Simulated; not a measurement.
SiC20: geometry relaxation (part 1 of 2)

The run: geometry relaxation of SiC20 (slab, 21 atoms in the cell). Method and program: DFT, revPBE, plane waves, PAW, PAW set soft_1, no spin polarisation.

The structure derives from a Materials Project entry. The input holds or restrains some coordinates. Forces given for the steps count only the free coordinates. Figures and captions count atoms from 1; the log counts them from 0 in places.

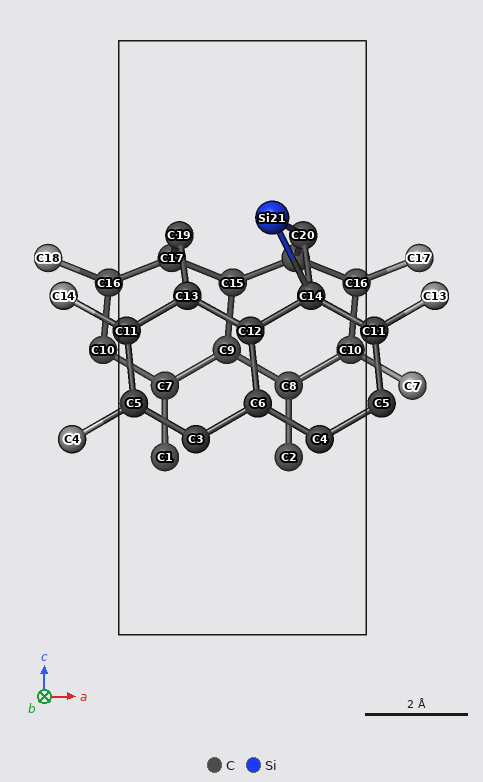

Figure 1. The input geometry (ball-and-stick view of the cell of the calculation, with the vacuum cut short, along the b axis; neighbours outside the cell are drawn fainter; atoms are numbered from 1 in the order of the input). An atom can appear more than once, as a periodic image.

### Input file
```yaml
crystal:
  lattice:
    - [4.8886397374, 0.0, 0.0]
    - [0.0, 6.7320639185, 0.0]
    - [0.0, 0.0, 19.8779297502]
  atoms:
    - { symbol: C, position: [0.1873445658, 0.7499862731, 0.2012281988] }
    - { symbol: C, position: [0.6873445658, 0.7499862731, 0.2012281988] }
    - { symbol: C, position: [0.3122616418, 0.2500137269, 0.2189744258] }
    - { symbol: C, position: [0.8122616418, 0.2500137269, 0.2189744258] }
    - { symbol: C, position: [0.0622461176, 0.2500137269, 0.2544882356] }
    - { symbol: C, position: [0.5622461176, 0.2500137269, 0.2544882356] }
    - { symbol: C, position: [0.1871631936, 0.7499862731, 0.2722344626] }
    - { symbol: C, position: [0.6871631936, 0.7499862731, 0.2722344626] }
    - { symbol: C, position: [0.4371476695, 0.7499862731, 0.3077482725] }
    - { symbol: C, position: [0.9371476696, 0.7499862731, 0.3077482725] }
    - { symbol: C, position: [0.03273316, 0.2593588811, 0.3267972099] }
    - { symbol: C, position: [0.53273316, 0.2593588811, 0.3267972099] }
    - { symbol: C, position: [0.2778387656, 0.2880713332, 0.3614247234] }
    - { symbol: C, position: [0.7778387656, 0.2880713332, 0.3614247234] }
    - { symbol: C, position: [0.4611295625, 0.6809589459, 0.374607266] }
    - { symbol: C, position: [0.9611295625, 0.6809589459, 0.374607266] }
    - { symbol: C, position: [0.2151187046, 0.6005973959, 0.3990088605] }
    - { symbol: C, position: [0.7151187046, 0.6005973959, 0.3990088605] }
    - { symbol: C, position: [0.245833193, 0.4038298762, 0.4214689284] }
    - { symbol: C, position: [0.745833193, 0.4038298762, 0.4214689284] }
    - { symbol: Si, position: [0.620833193, 1.1538298762, 0.4391345089] }
kpoints:
  mp_grid: { grid: [6, 4, 1] }
hamiltonian:
  xc: revpbe
  pseudopotentials: { kind: paw, paw: { folder: soft_1 } }
scf:
  occupations: { method: gaussian, width: 0.1 }
output:
  forces: true
  eigenvalues: true
relax:
  adjacent_minimum: "off"
  f_tol: 0.025
  max_steps: 16
  constraints:
    - { sites: [0, 1, 2, 3, 4, 5, 6, 7, 8, 9, 10, 11, 12, 13, 14, 15, 16, 17, 18, 19] }
    - { sites: [20], fix: xy }
efield:
  axis: 3
  dipole_correction: true
  ramp_width: 0.04
```

Hardware: 4 threads of Arm Neoverse N1, 98 GiB of memory available, shared host.

Launch command:
```bash
dft run input.yaml --threads 4 --pin off --max-ram 12288MiB --backend cpu --events-out ev --progress --plain --runs-dir out
```

### What the program printed
```
Engine: dft, aarch64-unknown-linux-gnu
Pseudopotentials: kind: paw
Pseudopotential: C, paw, valence charge 4, recommended cutoff 420 eV (normal), [file]
Pseudopotential: Si, paw, valence charge 4, recommended cutoff 420 eV (normal), [file]
Functional definition: revPBE
  parameter kappa = 1.245
  parameter beta = 0.06672455060314922
  exchange = pbe_x(kappa = kappa, mu = beta*pi^2/3)
  correlation = pbe_c(beta = beta)
Crystal: 21 atoms, lattice volume = 654.195 Å³
Basis set: ecut = 420 eV, 12725 PW (Γ), exchange–correlation on 72×90×270 points (8 copies of the dense FFT grid, shifted against one another)
Bands: 63, of which v1, the nominal top of the filled ones, is band 42 counted from 1 (41 counted from 0)
Symmetry: 1 space group operations
Space group: P1 (ITA 1), of the structure as read, at distance tolerance 8.7e-5 Å
k-points: 14 of 24 (time reversal used)
Non-local potential: C, projectors of the file, l = 0: 2, l = 1: 2, l = 2: 1
Non-local potential: Si, projectors of the file, l = 0: 2, l = 1: 2, l = 2: 1
PAW form: soft (Blöchl's): semilocal exchange-correlation on the pseudo side does not see the compensation charge
PAW frozen core: C, regenerated for the run's functional, and the local potential with it (the file was generated under x = pbe(κ = 0.804, μ = 0.2195149727645171), c = pbe(β = 0.06672455060314922))
PAW frozen core: Si, regenerated for the run's functional, and the local potential with it (the file was generated under x = pbe(κ = 0.804, μ = 0.2195149727645171), c = pbe(β = 0.06672455060314922))
PAW one-centre angular grid: C, 110 points (default); XC on 64 Gauss nodes
PAW one-centre angular grid: Si, 110 points (default); XC on 64 Gauss nodes
Initial density: superposition of atomic densities (neutral atoms: chi_scale 0, normalization atom)
Initial wavefunctions: pseudopotential atomic-orbital guess
Functional: x = revpbe(κ = 1.245, μ = 0.2195149727645171), c = pbe(β = 0.06672455060314922)
SCF iter   1: F=—  HF=-5660.472798 eV  |F-HF|=—  |Δ(HF+E_count)|=         —  Δρ=7.07e-2  dr2=4.13e1  ethr=3.10e-3  p=0.000 e·Å  D=9.43e-8 V/Å  ΔV_dip=-0.00 eV  dr2_dipole=3.01e0  V_vac-E_F(+/−)=8.22/8.22 eV  ⟨swp⟩=9.5  Hψ=5181  notcnv=0  defer=103
efield: sawtooth ramp at fractional position 0.8002 (placed from the atoms, in the widest stretch of the axis that holds none; the zero of the levels goes with the place), width 0.0400; the density the first Hamiltonian is built on has a dipole p = 0.000 e·Å; the dipole correction subtracts the counter field D = 9.43e-8 V/Å, which shifts the + side's vacuum level by -0.00 eV against the − side's; the planar-averaged density in the ramp window peaks in size at 7.6e-8 e/Å³
preconditioner: auto → LDOS  [metal: Δε(μ)=0.021 eV  Ē_g=13.589 eV  σ=0.100 eV  W_gap=0.12  n_scr=86 (ndim 8)  ℏωp=13.3 eV  f_vac=0.609  D(μ)=8.88/eV (n_scr^D=32)  β→1.0]
SCF iter   2: F=—  HF=-5651.544006 eV  |F-HF|=—  |Δ(HF+E_count)|=    8.93e0  Δρ=4.69e-2  dr2=3.50e1  ethr=3.10e-3  p=0.479 e·Å  D=1.32e-1 V/Å  ΔV_dip=-2.63 eV  dr2_dipole=2.89e0  V_vac-E_F(+/−)=4.93/7.56 eV  ⟨swp⟩=3.1  Hψ=2166  notcnv=0  defer=201
SCF iter   3: F=—  HF=-5649.554342 eV  |F-HF|=—  |Δ(HF+E_count)|=    1.99e0  Δρ=1.91e-2  dr2=5.10e0  ethr=3.10e-3  p=0.544 e·Å  D=1.50e-1 V/Å  ΔV_dip=-2.99 eV  dr2_dipole=1.07e-1  V_vac-E_F(+/−)=4.36/7.36 eV  ⟨swp⟩=4.1  Hψ=1820  notcnv=0  defer=170
SCF iter   4: F=—  HF=-5649.044107 eV  |F-HF|=—  |Δ(HF+E_count)|=   5.10e-1  Δρ=4.54e-3  dr2=2.27e-1  ethr=3.10e-3  p=0.546 e·Å  D=1.51e-1 V/Å  ΔV_dip=-3.00 eV  dr2_dipole=6.15e-3  V_vac-E_F(+/−)=4.45/7.46 eV  ⟨swp⟩=2.4  Hψ=1072  notcnv=0  defer=170
SCF iter   5: F=—  HF=-5649.034256 eV  |F-HF|=—  |Δ(HF+E_count)|=   9.85e-3  Δρ=1.27e-3  dr2=1.16e-2  ethr=2.70e-4  p=0.559 e·Å  D=1.55e-1 V/Å  ΔV_dip=-3.07 eV  dr2_dipole=7.85e-4  V_vac-E_F(+/−)=4.38/7.45 eV  ⟨swp⟩=2.3  Hψ=1432  notcnv=0  defer=167
SCF iter   6: F=—  HF=-5649.037818 eV  |F-HF|=—  |Δ(HF+E_count)|=   3.56e-3  Δρ=7.51e-4  dr2=6.82e-3  ethr=1.38e-5  p=0.568 e·Å  D=1.57e-1 V/Å  ΔV_dip=-3.12 eV  dr2_dipole=6.74e-4  V_vac-E_F(+/−)=4.32/7.44 eV  ⟨swp⟩=2.0  Hψ=1251  notcnv=0  defer=167
SCF iter   7: F=—  HF=-5649.038107 eV  |F-HF|=—  |Δ(HF+E_count)|=   2.89e-4  Δρ=3.83e-4  dr2=1.79e-3  ethr=8.12e-6  p=0.564 e·Å  D=1.56e-1 V/Å  ΔV_dip=-3.10 eV  dr2_dipole=3.14e-5  V_vac-E_F(+/−)=4.34/7.44 eV  ⟨swp⟩=1.1  Hψ=784  notcnv=0  defer=167
SCF iter   8: F=—  HF=-5649.038162 eV  |F-HF|=—  |Δ(HF+E_count)|=   5.49e-5  Δρ=2.69e-4  dr2=8.22e-4  ethr=2.14e-6  p=0.565 e·Å  D=1.56e-1 V/Å  ΔV_dip=-3.10 eV  dr2_dipole=2.19e-9  V_vac-E_F(+/−)=4.33/7.43 eV  ⟨swp⟩=1.0  Hψ=715  notcnv=0  defer=167
SCF iter   9: F=—  HF=-5649.038161 eV  |F-HF|=—  |Δ(HF+E_count)|=   1.33e-6  Δρ=9.71e-5  dr2=1.40e-4  ethr=9.79e-7  p=0.564 e·Å  D=1.56e-1 V/Å  ΔV_dip=-3.10 eV  dr2_dipole=1.96e-5  V_vac-E_F(+/−)=4.32/7.43 eV  ⟨swp⟩=1.0  Hψ=715  notcnv=0  defer=167
SCF iter  10: F=—  HF=-5649.038163 eV  |F-HF|=—  |Δ(HF+E_count)|=   2.22e-6  Δρ=5.08e-5  dr2=4.47e-5  ethr=1.67e-7  p=0.564 e·Å  D=1.56e-1 V/Å  ΔV_dip=-3.10 eV  dr2_dipole=7.77e-6  V_vac-E_F(+/−)=4.32/7.43 eV  ⟨swp⟩=2.5  Hψ=1208  notcnv=0  defer=167
SCF iter  11: F=-5649.038161 eV  HF=-5649.038164 eV  |F-HF|=3.20e-6  |Δ(HF+E_count)|=   1.25e-6  Δρ=2.64e-5  dr2=7.85e-6  ethr=1.86e-8  p=0.564 e·Å  D=1.56e-1 V/Å  ΔV_dip=-3.10 eV  dr2_dipole=7.69e-7  V_vac-E_F(+/−)=4.32/7.42 eV  ⟨swp⟩=28.3  Hψ=7475  notcnv=0
SCF 1 converged in 11 iterations: F = -5649.038161 eV  dr2 = 7.85e-6
  greatest PAW one-centre occupation: 0.734 electrons in one spin orbital (limit 2), on the Si atom at site 20 (counted from 0), in its partial waves of l = 0
relax step   1: F+E_penalty+E_count = -5649.03816111 eV  Δ(F+E_penalty+E_count) = +0.000e0 eV  max|allowed force component| = 1.716e0 eV/Å  Δτ_max = 0.0000 Å  (11 SCF iters, dr2 threshold 1.56e-5 eV, accepted)
Initial density: handed on by an earlier stage of this run
Initial wavefunctions: those handed on with the density
iter 1 solved again at ethr=6.74e-5 eV; its pass at ethr=3.10e-3 eV (dr2=5.66e-2 eV) is discarded
SCF iter   1: F=—  HF=-5649.137323 eV  |F-HF|=—  |Δ(HF+E_count)|=         —  Δρ=1.35e-3  dr2=5.42e-2  ethr=6.74e-5  p=0.564 e·Å  D=1.56e-1 V/Å  ΔV_dip=-3.10 eV  dr2_dipole=1.53e-2  V_vac-E_F(+/−)=4.31/7.41 eV  ⟨swp⟩=1.4  Hψ=2340  notcnv=0  defer=170
efield: sawtooth ramp at fractional position 0.8002 (handed on by an earlier solve), width 0.0400; the density the first Hamiltonian is built on has a dipole p = 0.564 e·Å; the dipole correction subtracts the counter field D = 1.56e-1 V/Å, which shifts the + side's vacuum level by -3.10 eV against the − side's; the planar-averaged density in the ramp window peaks in size at 1.0e-7 e/Å³
preconditioner: auto → LDOS  [metal: Δε(μ)=0.009 eV  Ē_g=12.221 eV  σ=0.100 eV  W_gap=0.05  n_scr=86 (ndim 8)  ℏωp=13.3 eV  f_vac=0.622  D(μ)=11.38/eV (n_scr^D=62)  β→1.0]
SCF iter   2: F=—  HF=-5649.132581 eV  |F-HF|=—  |Δ(HF+E_count)|=   4.74e-3  Δρ=5.34e-4  dr2=2.64e-3  ethr=6.45e-5  p=0.586 e·Å  D=1.62e-1 V/Å  ΔV_dip=-3.22 eV  dr2_dipole=2.42e-4  V_vac-E_F(+/−)=4.20/7.41 eV  ⟨swp⟩=2.1  Hψ=844  notcnv=0  defer=170
SCF iter   3: F=—  HF=-5649.132488 eV  |F-HF|=—  |Δ(HF+E_count)|=   9.32e-5  Δρ=2.39e-4  dr2=1.03e-3  ethr=3.14e-6  p=0.580 e·Å  D=1.60e-1 V/Å  ΔV_dip=-3.19 eV  dr2_dipole=2.03e-4  V_vac-E_F(+/−)=4.23/7.42 eV  ⟨swp⟩=2.0  Hψ=1279  notcnv=0  defer=170
SCF iter   4: F=—  HF=-5649.132405 eV  |F-HF|=—  |Δ(HF+E_count)|=   8.27e-5  Δρ=8.38e-5  dr2=1.20e-4  ethr=1.22e-6  p=0.582 e·Å  D=1.61e-1 V/Å  ΔV_dip=-3.20 eV  dr2_dipole=1.39e-5  V_vac-E_F(+/−)=4.21/7.42 eV  ⟨swp⟩=2.4  Hψ=1217  notcnv=0  defer=170
SCF iter   5: F=-5649.132398 eV  HF=-5649.132399 eV  |F-HF|=3.26e-7  |Δ(HF+E_count)|=   6.51e-6  Δρ=3.28e-5  dr2=9.87e-6  ethr=1.19e-7  p=0.583 e·Å  D=1.61e-1 V/Å  ΔV_dip=-3.20 eV  dr2_dipole=2.78e-7  V_vac-E_F(+/−)=4.21/7.42 eV  ⟨swp⟩=17.2  Hψ=5625  notcnv=0
SCF 2 converged in 5 iterations: F = -5649.132398 eV  dr2 = 9.87e-6
  greatest PAW one-centre occupation: 0.735 electrons in one spin orbital (limit 2), on the Si atom at site 20 (counted from 0), in its partial waves of l = 0
relax step   2: F+E_penalty+E_count = -5649.13239837 eV  Δ(F+E_penalty+E_count) = -9.424e-2 eV  max|allowed force component| = 1.182e0 eV/Å  Δτ_max = 0.0654 Å  (5 SCF iters, dr2 threshold 1.00e-4 eV, accepted)
iter 1 solved again at ethr=4.65e-4 eV; its pass at ethr=3.10e-3 eV (dr2=3.91e-1 eV) is discarded
SCF iter   1: F=—  HF=-5649.259891 eV  |F-HF|=—  |Δ(HF+E_count)|=         —  Δρ=3.33e-3  dr2=3.65e-1  ethr=4.65e-4  p=0.583 e·Å  D=1.61e-1 V/Å  ΔV_dip=-3.20 eV  dr2_dipole=1.08e-1  V_vac-E_F(+/−)=4.17/7.38 eV  ⟨swp⟩=1.0  Hψ=3020  notcnv=0  defer=176
efield: sawtooth ramp at fractional position 0.8002 (handed on by an earlier solve), width 0.0400; the density the first Hamiltonian is built on has a dipole p = 0.583 e·Å; the dipole correction subtracts the counter field D = 1.61e-1 V/Å, which shifts the + side's vacuum level by -3.20 eV against the − side's; the planar-averaged density in the ramp window peaks in size at 1.5e-7 e/Å³
preconditioner: auto → LDOS  [metal: Δε(μ)=0.037 eV  Ē_g=12.127 eV  σ=0.100 eV  W_gap=0.20  n_scr=86 (ndim 8)  ℏωp=13.3 eV  f_vac=0.618  D(μ)=10.44/eV (n_scr^D=54)  β→1.0]
SCF iter   2: F=—  HF=-5649.236035 eV  |F-HF|=—  |Δ(HF+E_count)|=   2.39e-2  Δρ=1.26e-3  dr2=1.32e-2  ethr=4.35e-4  p=0.626 e·Å  D=1.73e-1 V/Å  ΔV_dip=-3.44 eV  dr2_dipole=1.08e-3  V_vac-E_F(+/−)=3.96/7.40 eV  ⟨swp⟩=1.9  Hψ=734  notcnv=0  defer=176
SCF iter   3: F=—  HF=-5649.235178 eV  |F-HF|=—  |Δ(HF+E_count)|=   8.57e-4  Δρ=5.96e-4  dr2=5.27e-3  ethr=1.57e-5  p=0.621 e·Å  D=1.72e-1 V/Å  ΔV_dip=-3.42 eV  dr2_dipole=7.73e-4  V_vac-E_F(+/−)=3.98/7.40 eV  ⟨swp⟩=2.0  Hψ=1388  notcnv=0  defer=176
SCF iter   4: F=—  HF=-5649.234675 eV  |F-HF|=—  |Δ(HF+E_count)|=   5.03e-4  Δρ=2.32e-4  dr2=9.04e-4  ethr=6.28e-6  p=0.623 e·Å  D=1.72e-1 V/Å  ΔV_dip=-3.43 eV  dr2_dipole=9.67e-5  V_vac-E_F(+/−)=3.97/7.40 eV  ⟨swp⟩=2.6  Hψ=1122  notcnv=0  defer=176
SCF iter   5: F=-5649.234608 eV  HF=-5649.234620 eV  |F-HF|=1.17e-5  |Δ(HF+E_count)|=   5.53e-5  Δρ=8.75e-5  dr2=5.72e-5  ethr=1.04e-7  p=0.624 e·Å  D=1.73e-1 V/Å  ΔV_dip=-3.43 eV  dr2_dipole=1.85e-9  V_vac-E_F(+/−)=3.97/7.40 eV  ⟨swp⟩=17.9  Hψ=6208  notcnv=0
SCF 3 converged in 5 iterations: F = -5649.234608 eV  dr2 = 5.72e-5
  greatest PAW one-centre occupation: 0.737 electrons in one spin orbital (limit 2), on the Si atom at site 20 (counted from 0), in its partial waves of l = 0
relax step   3: F+E_penalty+E_count = -5649.23460796 eV  Δ(F+E_penalty+E_count) = -1.022e-1 eV  max|allowed force component| = 2.000e-1 eV/Å  Δτ_max = 0.1553 Å  (5 SCF iters, dr2 threshold 8.73e-5 eV, accepted)
SCF iter   1: F=—  HF=-5649.239603 eV  |F-HF|=—  |Δ(HF+E_count)|=         —  Δρ=8.61e-4  dr2=2.25e-2  ethr=3.31e-4  p=0.624 e·Å  D=1.73e-1 V/Å  ΔV_dip=-3.43 eV  dr2_dipole=6.57e-3  V_vac-E_F(+/−)=3.96/7.39 eV  ⟨swp⟩=2.1  Hψ=1403  notcnv=0  defer=187
efield: sawtooth ramp at fractional position 0.8002 (handed on by an earlier solve), width 0.0400; the density the first Hamiltonian is built on has a dipole p = 0.624 e·Å; the dipole correction subtracts the counter field D = 1.73e-1 V/Å, which shifts the + side's vacuum level by -3.43 eV against the − side's; the planar-averaged density in the ramp window peaks in size at 1.1e-7 e/Å³
preconditioner: auto → LDOS  [metal: Δε(μ)=0.018 eV  Ē_g=12.054 eV  σ=0.100 eV  W_gap=0.10  n_scr=86 (ndim 8)  ℏωp=13.3 eV  f_vac=0.618  D(μ)=11.57/eV (n_scr^D=62)  β→1.0]
SCF iter   2: F=—  HF=-5649.238540 eV  |F-HF|=—  |Δ(HF+E_count)|=   1.06e-3  Δρ=3.12e-4  dr2=7.16e-4  ethr=2.68e-5  p=0.634 e·Å  D=1.75e-1 V/Å  ΔV_dip=-3.48 eV  dr2_dipole=7.58e-6  V_vac-E_F(+/−)=3.91/7.40 eV  ⟨swp⟩=1.2  Hψ=1025  notcnv=0  defer=189
SCF iter   3: F=—  HF=-5649.238558 eV  |F-HF|=—  |Δ(HF+E_count)|=   1.87e-5  Δρ=1.79e-4  dr2=3.87e-4  ethr=8.53e-7  p=0.633 e·Å  D=1.75e-1 V/Å  ΔV_dip=-3.48 eV  dr2_dipole=3.90e-5  V_vac-E_F(+/−)=3.92/7.40 eV  ⟨swp⟩=2.0  Hψ=1270  notcnv=0  defer=189
SCF iter   4: F=—  HF=-5649.238522 eV  |F-HF|=—  |Δ(HF+E_count)|=   3.67e-5  Δρ=6.51e-5  dr2=6.63e-5  ethr=4.61e-7  p=0.634 e·Å  D=1.75e-1 V/Å  ΔV_dip=-3.48 eV  dr2_dipole=5.68e-6  V_vac-E_F(+/−)=3.91/7.40 eV  ⟨swp⟩=2.5  Hψ=1200  notcnv=0  defer=189
SCF iter   5: F=—  HF=-5649.238524 eV  |F-HF|=—  |Δ(HF+E_count)|=   2.52e-6  Δρ=2.60e-5  dr2=4.83e-6  ethr=7.90e-8  p=0.634 e·Å  D=1.75e-1 V/Å  ΔV_dip=-3.48 eV  dr2_dipole=1.28e-8  V_vac-E_F(+/−)=3.91/7.40 eV  ⟨swp⟩=2.4  Hψ=1211  notcnv=0  defer=189
SCF iter   6: F=-5649.238527 eV  HF=-5649.238526 eV  |F-HF|=3.13e-7  |Δ(HF+E_count)|=   2.13e-6  Δρ=7.31e-6  dr2=5.80e-7  ethr=2.98e-9  p=0.634 e·Å  D=1.75e-1 V/Å  ΔV_dip=-3.48 eV  dr2_dipole=6.56e-8  V_vac-E_F(+/−)=3.91/7.40 eV  ⟨swp⟩=18.1  Hψ=5493  notcnv=0
SCF 4 converged in 6 iterations: F = -5649.238527 eV  dr2 = 5.80e-7
relax step   4: F+E_penalty+E_count = -5649.23852666 eV  Δ(F+E_penalty+E_count) = -3.919e-3 eV  max|allowed force component| = 1.243e-2 eV/Å  Δτ_max = 0.0429 Å  (6 SCF iters, dr2 threshold 2.50e-6 eV, accepted)
iter 1 solved again at ethr=7.20e-10 eV; its pass at ethr=3.10e-3 eV (dr2=6.05e-7 eV) is discarded
SCF iter   1: F=—  HF=-5649.238570 eV  |F-HF|=—  |Δ(HF+E_count)|=         —  Δρ=7.43e-6  dr2=6.07e-7  ethr=7.20e-10  p=0.634 e·Å  D=1.75e-1 V/Å  ΔV_dip=-3.48 eV  dr2_dipole=7.53e-8  V_vac-E_F(+/−)=3.91/7.40 eV  ⟨swp⟩=1.0  Hψ=2156  notcnv=0
efield: sawtooth ramp at fractional position 0.8002 (handed on by an earlier solve), width 0.0400; the density the first Hamiltonian is built on has a dipole p = 0.634 e·Å; the dipole correction subtracts the counter field D = 1.75e-1 V/Å, which shifts the + side's vacuum level by -3.48 eV against the − side's; the planar-averaged density in the ramp window peaks in size at 7.0e-8 e/Å³
preconditioner: auto → LDOS  [metal: Δε(μ)=0.023 eV  Ē_g=12.043 eV  σ=0.100 eV  W_gap=0.13  n_scr=86 (ndim 8)  ℏωp=13.3 eV  f_vac=0.618  D(μ)=11.90/eV (n_scr^D=66)  β→1.0]
SCF iter   2: F=—  HF=-5649.238527 eV  |F-HF|=—  |Δ(HF+E_count)|=   4.35e-5  Δρ=4.12e-6  dr2=1.43e-7  ethr=7.20e-10  p=0.634 e·Å  D=1.75e-1 V/Å  ΔV_dip=-3.48 eV  dr2_dipole=6.56e-9  V_vac-E_F(+/−)=3.91/7.40 eV  ⟨swp⟩=2.0  Hψ=1291  notcnv=0
SCF iter   3: F=-5649.238527 eV  HF=-5649.238527 eV  |F-HF|=1.25e-7  |Δ(HF+E_count)|=   1.31e-7  Δρ=1.94e-6  dr2=3.76e-8  ethr=1.19e-10  p=0.634 e·Å  D=1.75e-1 V/Å  ΔV_dip=-3.48 eV  dr2_dipole=1.37e-10  V_vac-E_F(+/−)=3.91/7.40 eV  ⟨swp⟩=10.6  Hψ=3712  notcnv=0
SCF 5 converged in 3 iterations: F = -5649.238527 eV  dr2 = 3.76e-8
relax step   5: F+E_penalty+E_count = -5649.23852711 eV  Δ(F+E_penalty+E_count) = -4.512e-7 eV  max|allowed force component| = 1.234e-2 eV/Å  Δτ_max = 0.0000 Å  (3 SCF iters, accepted)
```

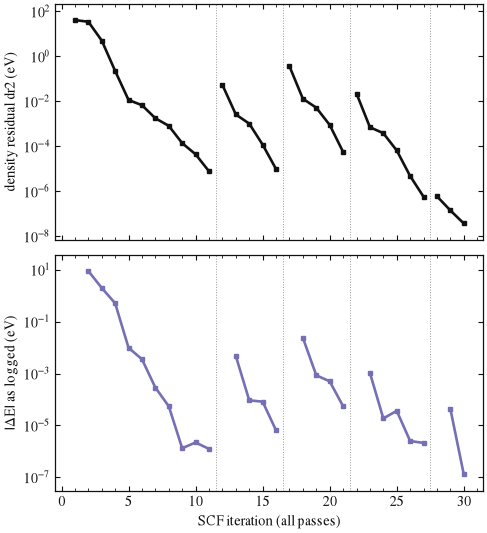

Figure 2. Convergence of the self-consistent field: density residual dr2 and size of the energy change against the SCF iteration. The dotted lines part the SCF passes of the relaxation: geometry steps, rejected trials and re-solves on a re-selected basis. The 5 passes take 3 to 11 iterations each, 30 in all.

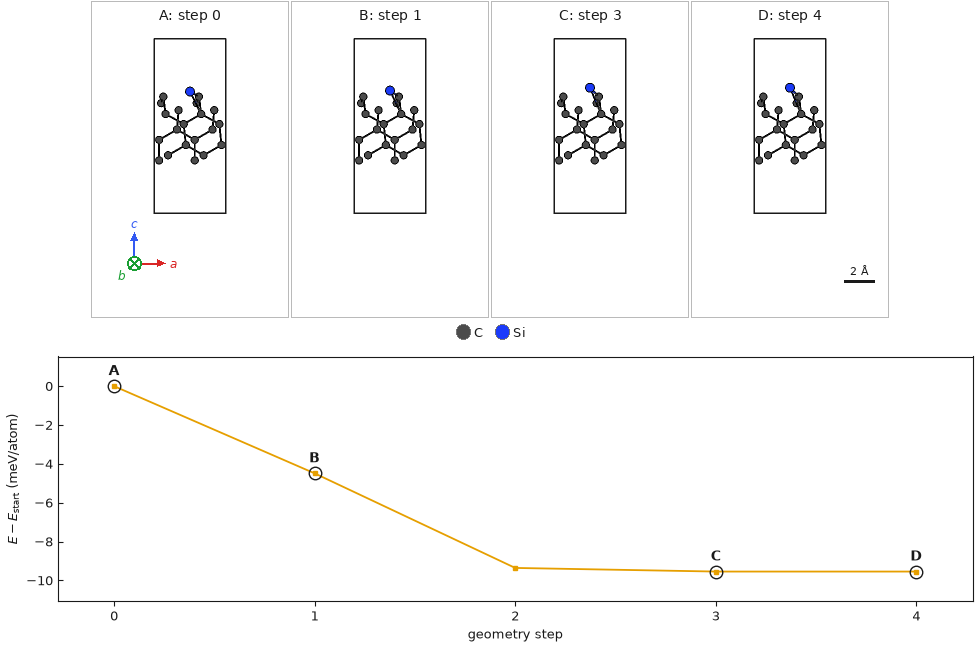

Figure 3. Frames of the restrained relaxation (ball-and-stick view of the cell of the calculation, with the vacuum cut short (origin shifted), along the b axis) above the curves, on which the letters mark them (the first geometry is step 0 here and step 1 in the log).

The run behind this (21 atoms in its input) took 2.4 min of wall time on 4 threads of Arm Neoverse N1. The machine was shared, and the program was a development build.
